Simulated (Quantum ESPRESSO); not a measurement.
# TbN: parallel and opposed starts, part 2 of 2

Does TbN prefer parallel or opposed moments, or none?

Quantum ESPRESSO 7.5; PBE with U = 3.6 eV on Tb f (atomic projectors); plane waves with SSSP 1.3 efficiency PBE potentials, no spin-orbit coupling.

So far, absolute magnetization (μB): step 2 (run 1 (ferro +)) 6.18.

## 3. Start 2: antiferro q=(0,1/2,1/2) +−

This order needs a doubled cell of 4 atoms. The wavevector q is in fractions of the reciprocal vectors of the crystal's primitive cell, as the cells of these inputs are built from it; moments change sign between cells as cos(2π q·R).

pw.in reads:

```
&CONTROL
  calculation = 'scf'
  prefix = 'pwscf'
  outdir = './tmp'
  pseudo_dir = './pseudo'
  disk_io = 'nowf'
/
&SYSTEM
  ibrav = 0
  celldm(1) = 8
  nat = 4
  ntyp = 3
  ecutwfc = 60
  ecutrho = 480
  nbnd = 33
  occupations = 'smearing'
  smearing = 'fd'
  degauss = 0.00999582
  nspin = 2
  starting_magnetization(1) = 0.3158
  starting_magnetization(2) = -0.3158
  starting_magnetization(3) = 0
/
&ELECTRONS
  conv_thr = 8d-09
  electron_maxstep = 150
  mixing_beta = 0.3
/
ATOMIC_SPECIES
Tb1   158.9254 Tb.paw.z_19.atompaw.wentzcovitch.v1.2.upf
Tb2   158.9254 Tb.paw.z_19.atompaw.wentzcovitch.v1.2.upf
N      14.0070 N.pbe-n-radius_5.UPF
CELL_PARAMETERS alat
   0.0000000000000    0.5826261857987    0.5826261857987
   1.1652523715974    0.0000000000000    1.1652523715974
   1.1652523715974    0.5826261857987    0.5826261857987
ATOMIC_POSITIONS crystal
Tb1     0.0000000000    0.0000000000    0.0000000000
Tb2     0.0000000000    0.5000000000    0.0000000000
N       0.5000000000    0.0000000000    0.5000000000
N       0.5000000000    0.5000000000    0.5000000000
K_POINTS automatic
8 4 8 0 0 0
HUBBARD {atomic}
U Tb1-4f 3.6000
U Tb2-4f 3.6000
```

Started as:

```
$ OMP_NUM_THREADS=1 mpirun -n 2 pw.x -nk 2 -in pw.in > pw.out
```

The program printed:

```text
[banner, memory and clock lines left out]
Program PWSCF v.7.5 starts

     file Tb.paw.z_19.atompaw.wentzcovitch.v1.2.upf: wavefunction(s)  6S 0P 5D 0D 4F 0F renormalized
     file Tb.paw.z_19.atompaw.wentzcovitch.v1.2.upf: wavefunction(s)  6S 0P 5D 0D 4F 0F renormalized
     Message from routine setup:
     using ibrav=0 with symmetry is DISCOURAGED, use correct ibrav instead

     bravais-lattice index     =            0
     lattice parameter (alat)  =       8.0000  a.u.
     unit-cell volume          =     405.0419 (a.u.)^3
     number of atoms/cell      =            4
     number of atomic types    =            3
     number of electrons       =        48.00
     number of Kohn-Sham states=           33
     kinetic-energy cutoff     =      60.0000  Ry
     charge density cutoff     =     480.0000  Ry
     scf convergence threshold =      8.0E-09
     mixing beta               =       0.3000
     number of iterations used =            8  plain     mixing
     Exchange-correlation= PBE
                           (   1   4   3   4   0   0   0)
     Hubbard projectors: atomic
     Hubbard parameters of DFT+U (Dudarev formulation) in eV:
     U(Tb1-4f) =  3.6000
     U(Tb2-4f) =  3.6000

     Internal variables: lda_plus_u =T, lda_plus_u_kind = 0

     Internal variables: orbital_resolved =F, hub_pot_fix =F, apply_U = F

     celldm(1)=   8.000000  celldm(2)=   0.000000  celldm(3)=   0.000000
     celldm(4)=   0.000000  celldm(5)=   0.000000  celldm(6)=   0.000000

     crystal axes: (cart. coord. in units of alat)
               a(1) = (   0.000000   0.582626   0.582626 )
               a(2) = (   1.165252   0.000000   1.165252 )
               a(3) = (   1.165252   0.582626   0.582626 )

     reciprocal axes: (cart. coord. in units 2 pi/alat)
               b(1) = ( -0.858183  0.858183  0.858183 )
               b(2) = (  0.000000 -0.858183  0.858183 )
               b(3) = (  0.858183  0.858183 -0.858183 )

     PseudoPot. # 1 for Tb read from file:
     Tb.paw.z_19.atompaw.wentzcovitch.v1.2.upf
     Pseudo is Projector augmented-wave + core cor, Zval = 19.0

     PseudoPot. # 2 for Tb read from file:
     Tb.paw.z_19.atompaw.wentzcovitch.v1.2.upf
     Pseudo is Projector augmented-wave + core cor, Zval = 19.0

     PseudoPot. # 3 for N  read from file:
     N.pbe-n-radius_5.UPF
     Pseudo is Ultrasoft + core correction, Zval =  5.0

     atomic species   valence    mass     pseudopotential
     Tb1              19.00   158.92540     Tb( 1.00)
     Tb2              19.00   158.92540     Tb( 1.00)
     N                 5.00    14.00700     N ( 1.00)

     Starting magnetic structure
     atomic species   magnetization
     Tb1             0.316
     Tb2            -0.316
     N               0.000

     16 Sym. Ops., with inversion, found

   Cartesian axes

     site n.     atom                  positions (alat units)
         1        Tb1    tau(   1) = (   0.0000000   0.0000000   0.0000000  )
         2        Tb2    tau(   2) = (   0.5826262   0.0000000   0.5826262  )
         3        N      tau(   3) = (   0.5826262   0.5826262   0.5826262  )
         4        N      tau(   4) = (   1.1652524   0.5826262   1.1652524  )

     number of k points=    39  Fermi-Dirac smearing, width (Ry)=  0.0100
                       cart. coord. in units 2pi/alat
        k(    1) = (   0.0000000   0.0000000   0.0000000), wk =   0.0039062
        k(    2) = (   0.1072729   0.1072729  -0.1072729), wk =   0.0312500
        k(    3) = (   0.2145458   0.2145458  -0.2145458), wk =   0.0312500
        k(    4) = (   0.3218187   0.3218187  -0.3218187), wk =   0.0312500
        k(    5) = (  -0.4290916  -0.4290916   0.4290916), wk =   0.0078125
        [... 34 further k-points ...]

     Dense  grid:    71817 G-vectors     FFT dimensions: (  45,  96,  80)

     Smooth grid:    25361 G-vectors     FFT dimensions: (  36,  72,  60)

     Generating pointlists ...
     new r_m :   0.2403 (alat units)  1.9227 (a.u.) for type    1
     new r_m :   0.2403 (alat units)  1.9227 (a.u.) for type    2
     new r_m :   0.2403 (alat units)  1.9227 (a.u.) for type    3

     Initial potential from superposition of free atoms

     starting charge      47.9911, renormalised to      48.0000

     STARTING HUBBARD OCCUPATIONS:

     =================== HUBBARD OCCUPATIONS ===================
     ------------------------ ATOM    1 ------------------------
     Tr[ns(  1)] (up, down, total) =   7.00000  1.00000  8.00000
     Atomic magnetic moment for atom   1 =   6.00000
     [... lines left out ...]
     ------------------------ ATOM    2 ------------------------
     Tr[ns(  2)] (up, down, total) =   1.00000  7.00000  8.00000
     Atomic magnetic moment for atom   2 =  -6.00000
     [... lines left out ...]
     Number of occupied Hubbard levels =   16.0000

     Atomic wfc used for Hubbard projectors are NOT orthogonalized

     Starting wfcs are   72 randomized atomic wfcs
     Checking if some PAW data can be deallocated...

     Self-consistent Calculation

     iteration #  1     ecut=    60.00 Ry     beta= 0.30
     Davidson diagonalization with overlap
     ethr =  1.00E-02,  avg # of iterations =  1.7

     =================== HUBBARD OCCUPATIONS ===================
     ------------------------ ATOM    1 ------------------------
     Tr[ns(  1)] (up, down, total) =   6.99398  0.87646  7.87044
     Atomic magnetic moment for atom   1 =   6.11752
     [... lines left out ...]
     ------------------------ ATOM    2 ------------------------
     Tr[ns(  2)] (up, down, total) =   0.30530  6.99338  7.29868
     Atomic magnetic moment for atom   2 =  -6.68808
     [... lines left out ...]
     Number of occupied Hubbard levels =   15.1691

     total energy              =   -1497.40766766 Ry
     estimated scf accuracy    <       2.55630287 Ry

     total magnetization       =    -0.59 Bohr mag/cell
     absolute magnetization    =    13.37 Bohr mag/cell

     iteration #  2     ecut=    60.00 Ry     beta= 0.30
     Davidson diagonalization with overlap
     ethr =  5.33E-03,  avg # of iterations =  2.6

     total energy              =   -1495.34688372 Ry
     estimated scf accuracy    <      29.74144311 Ry

     total magnetization       =     6.57 Bohr mag/cell
     absolute magnetization    =     7.85 Bohr mag/cell

     [... further iterations left out ...]

     iteration # 47     ecut=    60.00 Ry     beta= 0.30
     Davidson diagonalization with overlap
     ethr =  4.44E-11,  avg # of iterations =  2.0

     total energy              =   -1498.29187559 Ry
     estimated scf accuracy    <          8.2E-09 Ry

     total magnetization       =    -0.16 Bohr mag/cell
     absolute magnetization    =    12.35 Bohr mag/cell

     iteration # 48     ecut=    60.00 Ry     beta= 0.30
     Davidson diagonalization with overlap
     ethr =  1.72E-11,  avg # of iterations =  4.4

     Magnetic moment per site  (integrated on atomic sphere of radius R)
     atom   1 (R=0.240)  charge= 15.4603  magn=  5.9535
     atom   2 (R=0.240)  charge= 15.4072  magn= -6.0981
     atom   3 (R=0.240)  charge=  5.2821  magn= -0.0015
     atom   4 (R=0.240)  charge=  5.2930  magn= -0.0553

     End of self-consistent calculation

     =================== HUBBARD OCCUPATIONS ===================
     ------------------------ ATOM    1 ------------------------
     Tr[ns(  1)] (up, down, total) =   6.99675  1.05277  8.04952
     Atomic magnetic moment for atom   1 =   5.94399
     [... lines left out ...]
     ------------------------ ATOM    2 ------------------------
     Tr[ns(  2)] (up, down, total) =   0.94807  6.99902  7.94709
     Atomic magnetic moment for atom   2 =  -6.05096
     [... lines left out ...]
     Number of occupied Hubbard levels =   15.9966

     [... lines left out ...]
     the Fermi energy is    15.7244 ev

!    total energy              =   -1498.29187559 Ry
     estimated scf accuracy    <          7.3E-09 Ry
     smearing contrib. (-TS)   =      -0.01960627 Ry
     internal energy E=F+TS    =   -1498.27226932 Ry

     The total energy is F=E-TS. E is the sum of the following terms:
     one-electron contribution =    -201.11366254 Ry
     hartree contribution      =     137.36129324 Ry
     xc contribution           =     -62.68338831 Ry
     ewald contribution        =    -424.11542274 Ry
     Hubbard energy            =       0.10977894 Ry
     one-center paw contrib.   =    -947.83086790 Ry

     total magnetization       =    -0.16 Bohr mag/cell
     absolute magnetization    =    12.35 Bohr mag/cell

     convergence has been achieved in  48 iterations
```

Elapsed: 11 min, on 2 MPI ranks of Arm Neoverse V2, shared host; peak memory 1.1 GiB; 22 min of CPU time.

Spin moment in the atom's sphere by atom:

```
atom  spin moment in the atom's sphere (μB)
 Tb1                                   5.95
 Tb2                                  -6.10
  N3                                   0.00
  N4                                  -0.06
```

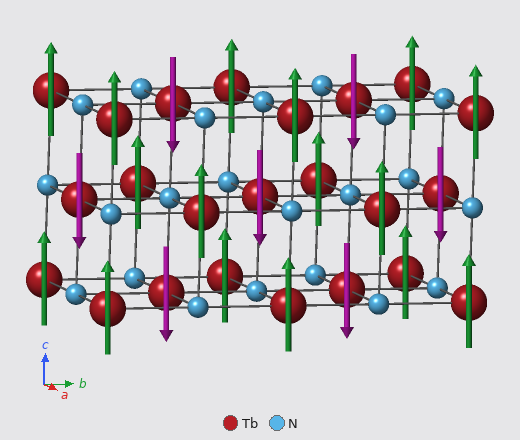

Spin moment in the atom's sphere as arrows, the longest 6.10 μB. Up and down stand for the sign. Arrows give size and sign along the axis of quantisation, drawn up and down the page. The two directions have two colours. 1×2×1 conventional cells are drawn. Some periodic images of atoms are drawn too.

Numbers from this step:

| Property | Result |
| --- | --- |
| smearing term TS | 0.2668 eV |
| magnetization | -0.16 μB |
| absolute magnetization | 12.35 μB |
| final state | antiferromagnetic |

## 4. Run 3 (antiferro q=(0,0,1/2) +−)

This order needs a doubled cell of 4 atoms.

Edit pw.in of step 3 so:

```diff
@@ -34,11 +34,11 @@
    0.0000000000000    0.5826261857987    0.5826261857987
-   1.1652523715974    0.0000000000000    1.1652523715974
-   1.1652523715974    0.5826261857987    0.5826261857987
+   0.5826261857987    0.0000000000000    0.5826261857987
+   1.1652523715974    1.1652523715974    0.0000000000000
 ATOMIC_POSITIONS crystal
 Tb1     0.0000000000    0.0000000000    0.0000000000
-Tb2     0.0000000000    0.5000000000    0.0000000000
-N       0.5000000000    0.0000000000    0.5000000000
-N       0.5000000000    0.5000000000    0.5000000000
+Tb2     0.0000000000    0.0000000000    0.5000000000
+N       0.5000000000    0.5000000000    0.2500000000
+N       0.5000000000    0.5000000000    0.7500000000
 K_POINTS automatic
-8 4 8 0 0 0
+8 8 4 0 0 0
 HUBBARD {atomic}
```

The program printed:

```text
     [... lines left out ...]
Program PWSCF v.7.5 starts
     [... lines left out ...]
     number of atoms/cell      =            4
     [... lines left out ...]
     number of electrons       =        48.00
     number of Kohn-Sham states=           33
     kinetic-energy cutoff     =      60.0000  Ry
     charge density cutoff     =     480.0000  Ry
     scf convergence threshold =      8.0E-09
     [... lines left out ...]
     12 Sym. Ops., with inversion, found
     [... lines left out ...]
     number of k points=    35  Fermi-Dirac smearing, width (Ry)=  0.0100
     [... lines left out ...]
     iteration #150     ecut=    60.00 Ry     beta= 0.30
     [... lines left out ...]
     estimated scf accuracy    <       0.00001506 Ry
     total magnetization       =    -0.00 Bohr mag/cell
     absolute magnetization    =    12.39 Bohr mag/cell
     [... lines left out ...]
     convergence NOT achieved after 150 iterations: stopping
[key lines of the parts left out:]
total energy              =   -1498.24423561 Ry
```

Run time: 26 min. Hardware: 2 MPI ranks; peak memory 1 GiB.

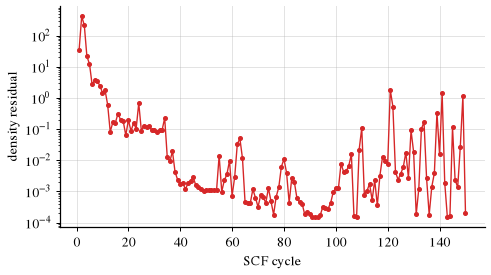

Residual by cycle in this run.

No converged result was reached; the numbers in the log don't describe the system.

After 150 cycles the residual stands at 2.0e-4, against 1.8e-4 at cycle 76 and a least value of 1.5e-4. The cap of 150 cycles in the input ended the loop.

## 5. Start 4: no spin polarisation

pw.in reads:

```
&CONTROL
  calculation = 'scf'
  prefix = 'pwscf'
  outdir = './tmp'
  pseudo_dir = './pseudo'
  disk_io = 'nowf'
/
&SYSTEM
  ibrav = 0
  celldm(1) = 8
  nat = 2
  ntyp = 2
  ecutwfc = 60
  ecutrho = 480
  nbnd = 19
  occupations = 'smearing'
  smearing = 'fd'
  degauss = 0.00999582
/
&ELECTRONS
  conv_thr = 4d-09
  electron_maxstep = 150
  mixing_beta = 0.3
/
ATOMIC_SPECIES
Tb    158.9254 Tb.paw.z_19.atompaw.wentzcovitch.v1.2.upf
N      14.0070 N.pbe-n-radius_5.UPF
CELL_PARAMETERS alat
   0.0000000000000    0.5826261857987    0.5826261857987
   0.5826261857987    0.0000000000000    0.5826261857987
   0.5826261857987    0.5826261857987    0.0000000000000
ATOMIC_POSITIONS crystal
Tb      0.0000000000    0.0000000000    0.0000000000
N       0.5000000000    0.5000000000    0.5000000000
K_POINTS automatic
8 8 8 0 0 0
HUBBARD {atomic}
U Tb-4f 3.6000
```

The program printed:

```text
     [... lines left out ...]
Program PWSCF v.7.5 starts
     [... lines left out ...]
     number of atoms/cell      =            2
     [... lines left out ...]
     number of electrons       =        24.00
     number of Kohn-Sham states=           19
     kinetic-energy cutoff     =      60.0000  Ry
     charge density cutoff     =     480.0000  Ry
     scf convergence threshold =      4.0E-09
     [... lines left out ...]
     48 Sym. Ops., with inversion, found
     [... lines left out ...]
     number of k points=    29  Fermi-Dirac smearing, width (Ry)=  0.0100
     [... lines left out ...]
     iteration # 22     ecut=    60.00 Ry     beta= 0.30
     [... lines left out ...]
     Tr[ns(  1)] =   8.48667
     [... lines left out ...]
     the Fermi energy is    14.6737 ev
!    total energy              =    -748.39353526 Ry
     estimated scf accuracy    <          7.7E-10 Ry
     smearing contrib. (-TS)   =      -0.07668703 Ry
     [... lines left out ...]
     convergence has been achieved in  22 iterations
```

It took 35 s on 2 MPI ranks; peak memory 0.49 GiB.

This step gave:

- smearing term TS: 1.043 eV
- final state: non-magnetic (no spin polarisation)

## 6. The states side by side

An order is kept where moments of 0.15 μB or more survive with the typed signs; meshes match where a doubled cell samples the same k points as the first cell.

Orders:

```
                     start        final state  typed order kept  energy over the lowest (meV a seeded atom)  largest site moment (μB)  net moment (μB a cell of the first run)  mesh matched  CPU time (s)
                   ferro +      ferromagnetic               yes                                       373.9                     6.076                                    6.146           yes           102
antiferro q=(0,1/2,1/2) +-  antiferromagnetic               yes                                           0                     6.098                                  0.08006           yes          1340
      no spin polarisation       non-magnetic                 -                                       10237                         0                                        0           yes         69.84
```

## 7. Fillings of the first corrected shells

```
                     start  type  spin                         occupation numbers
                   ferro +    Tb    up  1.000 1.000 1.000 1.000 1.000 1.000 1.000
                   ferro +    Tb  down  0.010 0.010 0.010 0.171 0.254 0.254 0.254
antiferro q=(0,1/2,1/2) +-   Tb1    up  0.998 0.999 0.999 1.000 1.000 1.000 1.000
antiferro q=(0,1/2,1/2) +-   Tb1  down  0.003 0.007 0.007 0.009 0.023 0.023 0.980
antiferro q=(0,1/2,1/2) +-   Tb2    up  0.012 0.012 0.012 0.172 0.246 0.246 0.249
antiferro q=(0,1/2,1/2) +-   Tb2  down  1.000 1.000 1.000 1.000 1.000 1.000 1.000
```

## 8. Results

| Item | Value |
| --- | --- |
| moments, largest by run | 6.08, 6.10, 0 μB |
| spread of the energies of the runs with moments | 374 meV a seeded atom |

**Reading.** Under a U these runs seem to end in unlike orbital states: the fillings of their corrected shells differ, or their energies lie too far apart for exchange alone. The differences are then no exchange energies, and the ranking says little of the magnetic order. Seeding all runs from one set of occupation matrices is the usual remedy. Open 4f shells have many stationary orbital fillings, so the state need not be the lowest, and spin-only moments miss the orbital part. Energies are free energies at an electronic temperature of 1580 K, which lowers moments and differences where the moments are itinerant.

[Logs and program files are shortened in this print: banners, set-up blocks, solver, clock and traceback lines can be left out without a mark of their own.]

[Logs are printed without paths, hosts, clocks, repeated set-up lines and the standing remarks that a program may print on its own settings, such as how far it seeks lower states.]

[Hosts, paths, dates, database ids (printed as entryN), source tags and the programs' standing remarks are cut or masked in the printed files.]

[Where a cell is said to come from a database of computed structures, the database is the Materials Project.]
